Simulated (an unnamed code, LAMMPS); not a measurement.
# Free surface of ionic liquid triethylsulfonium formate with water at 300 K (81 atoms) in motion

Aim: follow free surface of ionic liquid triethylsulfonium formate with water at 300 K (81 atoms) for a short time with forces from DFT, then look at structure and electrons in the last frame.

Main program and level: unnamed code; Kohn-Sham DFT, revPBE+D3(BJ), PAW (set soft_2), plane waves.

### Step 1. Starting point

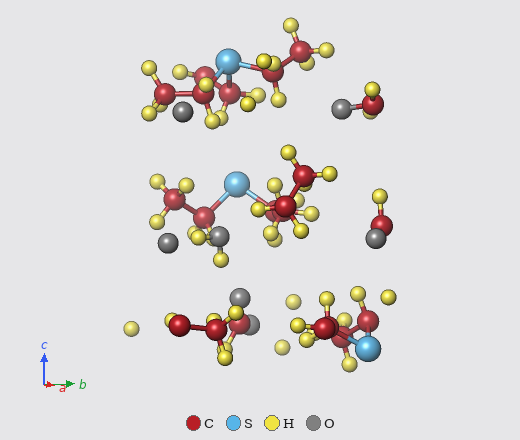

The starting structure, seen from the side, with the c axis up (carbon red, sulfur blue, hydrogen yellow, oxygen grey). Bonds to atoms that aren't drawn are left out. Some periodic images of atoms are drawn too.

The cell holds 81 atoms: 21 C, 3 S, 50 H and 7 O. Its edges and angles: a = 8.480 Å, b = 8.480 Å, c = 21.223 Å, α = 90.0°, β = 90.0°, γ = 90.0°. 3 triethylsulfonium, 3 formate, 1 H2O placed at random, at 1.05 g/cm³, as a film with 10 Å of vacuum; overlaps pushed apart, then 10 ps at 350 K with MMFF94 bonds, angles, torsions, charges and radii (Halgren, J. Comput. Chem. 17, 490 (1996)) in harmonic and 12-6 forms; SPC/E water (Berendsen, Grigera and Straatsma, J. Phys. Chem. 91, 6269 (1987)); charges of ions scaled by 0.8. Snapshot after 30 ps at 300 K and fixed volume. Vacuum lies along c.

Limits known from the start: The network of contacts between molecules at the start is that of the classical potential that made the cell. The Brillouin zone is sampled at Γ only, in a cell whose shortest periodic width is 8 Å.

### Step 2. Making the structure

A classical potential makes the cell.

This step: classical MD, MMFF94 bonds, angles, torsions, charges and radii (Halgren, J. Comput. Chem. 17, 490 (1996)) in harmonic and 12-6 forms; SPC/E water (Berendsen, Grigera and Straatsma, J. Phys. Chem. 91, 6269 (1987)); charges of ions scaled by 0.8 (LAMMPS 22 Jul 2025 - Update 4).

Input file in.lmp:

```
# free surface of ionic liquid triethylsulfonium formate with water
units real
atom_style full
boundary p p p
bond_style harmonic
angle_style harmonic
dihedral_style opls
improper_style harmonic
special_bonds lj 0 0 0.5 coul 0 0 0.75
read_data data.lmp
neigh_modify delay 0 every 1 check yes one 4000
comm_modify cutoff 12.0
timestep 0.5
thermo_style custom step time temp pe press density
thermo_modify norm yes
# push overlapping molecules apart
pair_style soft 2.6
pair_coeff * * 0.0
variable a equal ramp(1,60)
fix ad all adapt 1 pair soft a * * v_a
velocity all create 350 229674 mom yes dist gaussian
fix lim all nve/limit 0.03
fix lan all langevin 350 350 50 229675 zero yes
thermo 1000
run 3000 post no
unfix ad
pair_style lj/cut/coul/long 7.6
pair_modify mix arithmetic
pair_coeff 1 1 0.0678 3.3680   # C
pair_coeff 2 2 0.2681 3.6400   # S
pair_coeff 3 3 0.0216 2.5400   # H
pair_coeff 4 4 0.0763 3.0960   # O
pair_coeff 5 5 0.0678 3.4070   # C
pair_coeff 6 6 0.1553 3.1660   # O
# [... 20 lines left out ...]
compute msd all msd com yes
thermo 7500
fix md all nvt temp 300 300 100
run 30000 post no
print "== T300: mean square displacement over the hold $(c_msd[4]:%.2f) A^2"
unfix md
uncompute msd
write_dump all custom T300.dump id type xs ys zs modify sort id
```

On the command line:

```sh
$ lmp -in in.lmp -log none -nocite
```

Numbers of over 12 decimals in the logs are rounded to 6 here.

What it wrote:

```text
LAMMPS (22 Jul 2025 - Update 4)
Reading data file ...
  orthogonal box = (0 0 0) to (8.48017 8.48017 21.22254)
  81 atoms
  orthogonal box = (0 0 0) to (8.48017 8.48017 21.22254)
  74 bonds
  127 angles
  135 dihedrals
  3 impropers
WARNING: Bond/angle/dihedral extent > half of periodic box length
   Step          Time           Temp          PotEng         Press         Density
         0   0              350            0.076407228    2069.0579      0.55577227
      1000   500            345.48466      1.3589337      5870.6379      0.55577227
      2000   1000           378.1666       1.2100736      3830.0331      0.55577227
      3000   1500           369.62087      1.1335828      1525.6763      0.55577227
WARNING: Bond/angle/dihedral extent > half of periodic box length
3000 steps with 81 atoms
PPPM initialization ...
WARNING: System is not charge neutral, net charge = 3e-05
[... 33 lines left out ...]
10000 steps with 81 atoms
WARNING: Bond/angle/dihedral extent > half of periodic box length
   Step          Time           Temp          PotEng         Press         Density
[... 4 lines left out ...]
WARNING: Bond/angle/dihedral extent > half of periodic box length
5000 steps with 81 atoms
WARNING: Bond/angle/dihedral extent > half of periodic box length
   Step          Time           Temp          PotEng         Press         Density
[... 2 lines left out ...]
     30000   29000          302.51949     -1.0829584      410.89782      0.55577227
     37500   36500          361.19961     -1.2364466     -656.73813      0.55577227
     45000   44000          304.66727     -1.1065144     -430.09069      0.55577227
     47000   46000          316.01255     -1.1908445      726.73633      0.55577227
WARNING: Bond/angle/dihedral extent > half of periodic box length
30000 steps with 81 atoms
== T300: mean square displacement over the hold 39.39 A^2
```

The input also reads data.lmp (atoms, bonds and types; not printed here).

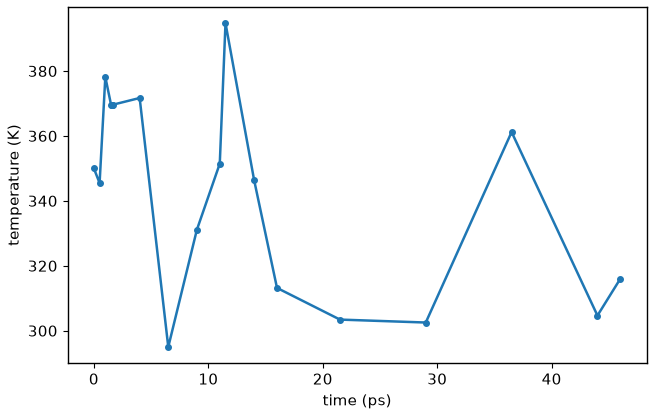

Temperature, plotted against time.

### Step 3. Single point at the start

A single point comes first, to see the forces before anything moves.

Input file input.yaml:

```yaml
crystal:
  lattice:
    - [8.48017, 0.0, 0.0]
    - [0.0, 8.48017, 0.0]
    - [0.0, 0.0, 21.22254]
  atoms:
    - { symbol: C, position: [0.84724, 0.20866, 0.59095] }
    - { symbol: C, position: [0.88675, 0.03436, 0.59955] }
    - { symbol: S, position: [0.75848, 0.91424, 0.55358] }
    - { symbol: C, position: [0.78924, 0.72658, 0.59269] }
    - { symbol: C, position: [0.96168, 0.67201, 0.59328] }
    - { symbol: C, position: [0.57643, 0.95486, 0.59906] }
    - { symbol: C, position: [0.42778, 0.87085, 0.56948] }
    - { symbol: H, position: [0.7307, 0.22433, 0.60499] }
    - { symbol: H, position: [0.92896, 0.27954, 0.62211] }
    - { symbol: H, position: [0.85572, 0.24699, 0.54131] }
    - { symbol: H, position: [0.00531, 0.01323, 0.58015] }
    - { symbol: H, position: [0.87865, 0.97969, 0.64611] }
    - { symbol: H, position: [0.70156, 0.64985, 0.56944] }
    - { symbol: H, position: [0.74333, 0.73113, 0.64165] }
    - { symbol: H, position: [0.96585, 0.55131, 0.59935] }
    - { symbol: H, position: [0.02871, 0.73982, 0.62539] }
    - { symbol: H, position: [0.01378, 0.69282, 0.54496] }
    - { symbol: H, position: [0.57888, 0.90904, 0.64767] }
    - { symbol: H, position: [0.55338, 0.07533, 0.60307] }
    - { symbol: H, position: [0.32133, 0.9051, 0.59691] }
    - { symbol: H, position: [0.42499, 0.74687, 0.57701] }
    - { symbol: H, position: [0.41903, 0.90653, 0.52098] }
    - { symbol: C, position: [0.0134, 0.34372, 0.02279] }
    - { symbol: C, position: [0.16207, 0.42248, 0.99686] }
    - { symbol: S, position: [0.32013, 0.38131, 0.05506] }
    - { symbol: C, position: [0.45241, 0.55201, 0.03921] }
    - { symbol: C, position: [0.37902, 0.69448, 0.07225] }
    - { symbol: C, position: [0.4305, 0.24309, 0.00149] }
    - { symbol: C, position: [0.35481, 0.08703, 0.99914] }
    - { symbol: H, position: [0.96421, 0.39803, 0.06577] }
    - { symbol: H, position: [0.04772, 0.22359, 0.0329] }
    - { symbol: H, position: [0.91115, 0.33721, 0.98944] }
    - { symbol: H, position: [0.1505, 0.55221, 0.9924] }
    - { symbol: H, position: [0.19972, 0.37159, 0.95363] }
    - { symbol: H, position: [0.57012, 0.52866, 0.05481] }
    - { symbol: H, position: [0.44604, 0.57992, 0.98892] }
    - { symbol: H, position: [0.4628, 0.79215, 0.07595] }
    - { symbol: H, position: [0.27022, 0.74687, 0.05089] }
    - { symbol: H, position: [0.34044, 0.65846, 0.11795] }
    - { symbol: H, position: [0.44367, 0.28164, 0.95213] }
    - { symbol: H, position: [0.5492, 0.22972, 0.01852] }
    - { symbol: H, position: [0.23407, 0.0914, 0.97918] }
    - { symbol: H, position: [0.42182, 0.00069, 0.96657] }
    - { symbol: H, position: [0.32088, 0.02277, 0.04492] }
    - { symbol: C, position: [0.3751, 0.61425, 0.79217] }
    - { symbol: C, position: [0.19862, 0.62144, 0.78853] }
    - { symbol: S, position: [0.10666, 0.46712, 0.83492] }
    - { symbol: C, position: [0.90037, 0.50968, 0.8084] }
    - { symbol: C, position: [0.82654, 0.60875, 0.86031] }
    - { symbol: C, position: [0.13155, 0.31318, 0.7772] }
    - { symbol: C, position: [0.19411, 0.1659, 0.81091] }
    - { symbol: H, position: [0.40506, 0.57154, 0.83755] }
    - { symbol: H, position: [0.42712, 0.73235, 0.78713] }
    - { symbol: H, position: [0.43138, 0.54777, 0.75345] }
    - { symbol: H, position: [0.14906, 0.7284, 0.80648] }
    - { symbol: H, position: [0.17851, 0.62164, 0.73852] }
    - { symbol: H, position: [0.91956, 0.57592, 0.76539] }
    - { symbol: H, position: [0.83519, 0.40228, 0.80253] }
    - { symbol: H, position: [0.90474, 0.70791, 0.86526] }
    - { symbol: H, position: [0.71276, 0.63648, 0.84485] }
    - { symbol: H, position: [0.81686, 0.54143, 0.90183] }
    - { symbol: H, position: [0.22521, 0.33606, 0.74209] }
    - { symbol: H, position: [0.03326, 0.29475, 0.74809] }
    - { symbol: H, position: [0.21713, 0.08215, 0.77156] }
    - { symbol: H, position: [0.10424, 0.10844, 0.84093] }
    - { symbol: H, position: [0.30582, 0.19414, 0.83697] }
    - { symbol: O, position: [0.2505, 0.49245, 0.58908] }
    - { symbol: C, position: [0.37841, 0.41791, 0.59411] }
    - { symbol: O, position: [0.46589, 0.40102, 0.63978] }
    - { symbol: H, position: [0.41176, 0.34401, 0.54883] }
    - { symbol: O, position: [0.70944, 0.02195, 0.74217] }
    - { symbol: C, position: [0.82475, 0.96136, 0.77089] }
    - { symbol: O, position: [0.94853, 0.90765, 0.75105] }
    - { symbol: H, position: [0.80916, 0.95589, 0.82286] }
    - { symbol: O, position: [0.7724, 0.07454, 0.97445] }
    - { symbol: C, position: [0.79734, 0.92742, 0.98534] }
    - { symbol: O, position: [0.70964, 0.80628, 0.97584] }
    - { symbol: H, position: [0.91233, 0.8992, 0.01321] }
    - { symbol: O, position: [0.56485, 0.28455, 0.75065] }
    - { symbol: H, position: [0.61795, 0.17927, 0.75013] }
    - { symbol: H, position: [0.51415, 0.3043, 0.70884] }
kpoints:
  mp_grid: { grid: [1, 1, 1] }
hamiltonian:
  xc: revpbe
  dispersion: d3bj
scf:
  occupations: { method: gaussian, width: 0.05 }
output:
  forces: true
```

On the command line:

```sh
$ dft run input.yaml --threads 4 --pin off --max-ram 8192MiB --backend cpu --events-out ev --progress --plain --runs-dir out
```

What it wrote:

```text
Engine: dft, aarch64-unknown-linux-gnu
Pseudopotentials: kind: paw
Pseudopotential: C, paw, valence charge 4, recommended cutoff 420 eV (normal), C.paw
Pseudopotential: S, paw, valence charge 6, recommended cutoff 420 eV (normal), S.paw
Pseudopotential: H, paw, valence charge 1, recommended cutoff 420 eV (normal), H.paw
Pseudopotential: O, paw, valence charge 6, recommended cutoff 420 eV (normal), O.paw
[... 5 lines on functional and potentials left out ...]
Crystal: 81 atoms, lattice volume = 1526.183 Å³
Basis set: ecut = 420 eV, 29823 PW (Γ), exchange–correlation on 120×120×288 points (8 copies of the dense FFT grid, shifted against one another)
Bands: 178, of which v1, the nominal top of the filled ones, is band 97 counted from 1 (96 counted from 0)
Symmetry: 1 space group operations
Space group: P1 (ITA 1), of the structure as read, at distance tolerance 1.2e-4 Å
k-points: 1
[... 12 lines on functional and potentials left out ...]
Initial density: superposition of atomic densities (neutral atoms: chi_scale 0, normalization atom), corrected by the library's trained network
Initial wavefunctions: pseudopotential atomic-orbital guess
Functional: x = revpbe(κ = 1.245, μ = 0.219515), c = pbe(β = 0.066725)
SCF iter   1: F=—  HF=-12793.205870 eV  |F-HF|=—  |Δ(HF+E_count)|=         —  Δρ=5.93e-3  dr2=1.38e0  ethr=1.77e-3  ⟨swp⟩=5.0  Hψ=761  notcnv=0  defer=60
preconditioner: auto → Resta (q_TF=auto, 1.935 Å⁻¹)  ε∞=1.9  [insulator: Δε(μ)=3.112 eV  Ē_g=13.689 eV  σ=0.050 eV  W_gap=1.00  n_scr=200 (ndim 8)  ℏωp=12.9 eV  f_vac=0.497  D(μ)=0.00/eV (n_scr^D=0)  ε∞_Penn≈1.9  vacuum switching on, ρ_ref=1.4e-2 e/Å³]
SCF iter   2: F=—  HF=-12792.749214 eV  |F-HF|=—  |Δ(HF+E_count)|=   4.57e-1  Δρ=3.44e-3  dr2=2.04e-1  ethr=7.11e-4  ⟨swp⟩=2.0  Hψ=301  notcnv=0  defer=73
SCF iter   3: F=—  HF=-12792.699176 eV  |F-HF|=—  |Δ(HF+E_count)|=   5.00e-2  Δρ=1.57e-3  dr2=5.19e-2  ethr=1.05e-4  ⟨swp⟩=2.0  Hψ=232  notcnv=0  defer=10
automatic band count: iteration 3 solves 113 bands in place of 178: the levels show a gap, and the empty bands left out lie too high to hold charge; the band table lists the bands solved (type scf.n_extra_bands for more)
SCF iter   4: F=—  HF=-12792.692759 eV  |F-HF|=—  |Δ(HF+E_count)|=   6.42e-3  Δρ=1.01e-3  dr2=1.38e-2  ethr=2.68e-5  ⟨swp⟩=3.0  Hψ=206  notcnv=0  defer=10
SCF iter   5: F=—  HF=-12792.691391 eV  |F-HF|=—  |Δ(HF+E_count)|=   1.37e-3  Δρ=3.82e-4  dr2=1.88e-3  ethr=7.11e-6  ⟨swp⟩=3.0  Hψ=237  notcnv=0  defer=10
SCF iter   6: F=—  HF=-12792.691329 eV  |F-HF|=—  |Δ(HF+E_count)|=   6.26e-5  Δρ=1.29e-4  dr2=1.76e-4  ethr=9.67e-7  ⟨swp⟩=3.0  Hψ=202  notcnv=0  defer=10
SCF iter   7: F=—  HF=-12792.691423 eV  |F-HF|=—  |Δ(HF+E_count)|=   9.38e-5  Δρ=4.57e-5  dr2=2.40e-5  ethr=9.08e-8  ⟨swp⟩=3.0  Hψ=204  notcnv=0  defer=10
SCF iter   8: F=—  HF=-12792.691649 eV  |F-HF|=—  |Δ(HF+E_count)|=   2.27e-4  Δρ=1.73e-5  dr2=3.13e-6  ethr=1.24e-8  ⟨swp⟩=3.0  Hψ=201  notcnv=0  defer=10
SCF iter   9: F=—  HF=-12792.691651 eV  |F-HF|=—  |Δ(HF+E_count)|=   1.86e-6  Δρ=6.84e-6  dr2=4.97e-7  ethr=1.62e-9  ⟨swp⟩=3.0  Hψ=200  notcnv=0  defer=10
SCF iter  10: F=-12792.691651 eV  HF=-12792.691651 eV  |F-HF|=3.89e-8  |Δ(HF+E_count)|=   3.35e-7  Δρ=2.30e-6  dr2=5.53e-8  ethr=5.15e-11  ⟨swp⟩=5.0  Hψ=428  notcnv=0
SCF 1 converged in 10 iterations: F = -12792.691651 eV  dr2 = 5.53e-8
  greatest PAW one-centre occupation: 0.877 electrons in one spin orbital (limit 2), on the O atom at site 72 (counted from 0), in its partial waves of l = 0
SCF converged after 10 iterations
Free energy (F): -12792.691651 eV
Harris-Foulkes:  -12792.691651 eV  (|F-HF|=3.89e-8)
Internal energy: -12792.691651 eV  (E = F + TS)
E sigma→0 (E₀):  -12792.691651 eV
Fermi energy:    -0.690557 eV
--- Per-component energies (eV) ---
  E_band       = -1817.019695
  E_kinetic    = 4156.743104
  E_local      = -40320.374717  (includes V_loc(G=0)·N_el)
  E_nonlocal   = 1063.767629
  E_hartree    = 18234.822206
  E_xc         = -2276.001955
  E_vxc        = -2751.995955  (∫ρ·V_xc dr)
  E_paw        = -5054.955314  (= ΣΔE_a)
  E_vpaw       = -434.760814  (= ΣTr[D̂ρ^β])
  E_aug_tail   = -0.051624  (compensation charges beyond the density's cutoff)
  E_ewald      = 11410.821190
  E_disp       = -7.026293  (pairwise vdW)
  E_core_change = -0.435876  (= ΣΔE_core)
  E_smearing   = -0.000000  (= −TS)
  E_closure    = -0.000000  (closes the sum)
  Σ components = -12792.691651   (vs F -12792.691651, Δ=0.00e0)
--- Forces (eV/Å), atoms counted from 1 ---
  atom   1  C      1.79979541     0.01644649     0.31791618
  atom   2  C      1.22642452     0.23430936    -0.65997186
  atom   3  S     -1.37505172    -0.26946485     1.35620430
  atom   4  C     -0.24652678    -1.02900470     0.55693139
  atom   5  C     -1.05358108     2.05164072    -3.04631404
  atom   6  C     -2.00072317    -2.39220284    -0.16809063
  atom   7  C      0.51673813     1.36415137     0.96363799
  atom   8  H     -1.78817326     0.80982327     0.81103705
  atom   9  H     -0.65694279    -0.46987387    -0.74672703
  atom  10  H      0.30848140    -0.08309009     0.24229949
  atom  11  H      0.08072222    -0.23199304     0.07852919
  atom  12  H      0.05154817     0.64333978     0.53218594
  atom  13  H      0.52890284    -0.23486034    -0.22761308
  atom  14  H      0.20812929     0.55337871    -0.34536862
[...]
atom  80  H     -0.29791609     0.30128045    -0.19239651
  atom  81  H      0.72583921    -0.17499078     0.73243174
  max |Σ_I F_I| component: 6.43e-5 eV/Å
```

It took 7.8 s on 4 threads of Arm Neoverse V2, shared host; peak memory 1.3 GiB; 18 s of CPU time.

Read from the output:

```yaml
free_energy: -12792.6917 eV
free_energy_per_atom: -157.9345 eV/atom
scf_cycles: 10
r_m_s_force_component: 0.9035 eV/Å
longest_force: 3.821 eV/Å
fermi_energy: -0.6906 eV
```

The r.m.s. force component of 0.90 eV/Å sets the starting point.

Neighbours are counted within 1.34 Å (H-C), 1.21 Å (H-O), 1.85 Å (C-C), 1.68 Å (C-O), 2.21 Å (C-S).

Length of the force by element and coordination:

| element | coordination | atoms | mean length of the force (eV/Å) | spread | least | most |
| --- | --- | --- | --- | --- | --- | --- |
| C | all | 21 | 1.92 | 0.997 | 0.539 | 3.82 |
| C | 3 | 3 | 2.18 | 0.867 | 0.960 | 2.89 |
| C | 4 | 18 | 1.88 | 1.01 | 0.539 | 3.82 |
| H | all | 50 | 0.980 | 0.497 | 0.251 | 2.28 |
| O | all | 7 | 1.43 | 0.847 | 0.281 | 3.07 |
| O | 1 | 6 | 1.55 | 0.852 | 0.281 | 3.07 |
| O | 2 | 1 | 0.671 | 0 | 0.671 | 0.671 |
| S | all | 3 | 2.56 | 0.442 | 1.95 | 2.99 |

(Continued in part 2 of 3.)

[Logs are printed without paths, hosts, clocks, repeated set-up lines and the standing remarks that a program may print on its own settings, such as how far it seeks lower states.]

[Hosts, paths, dates, database ids (printed as entryN), source tags and the programs' standing remarks are cut or masked in the printed files.]

[The MMFF94 radii named for the starting cell were scaled by 0.96; in molecules described by MMFF94, hydrogen bound to N, O or S took a small fixed 12-6 site in their place.]
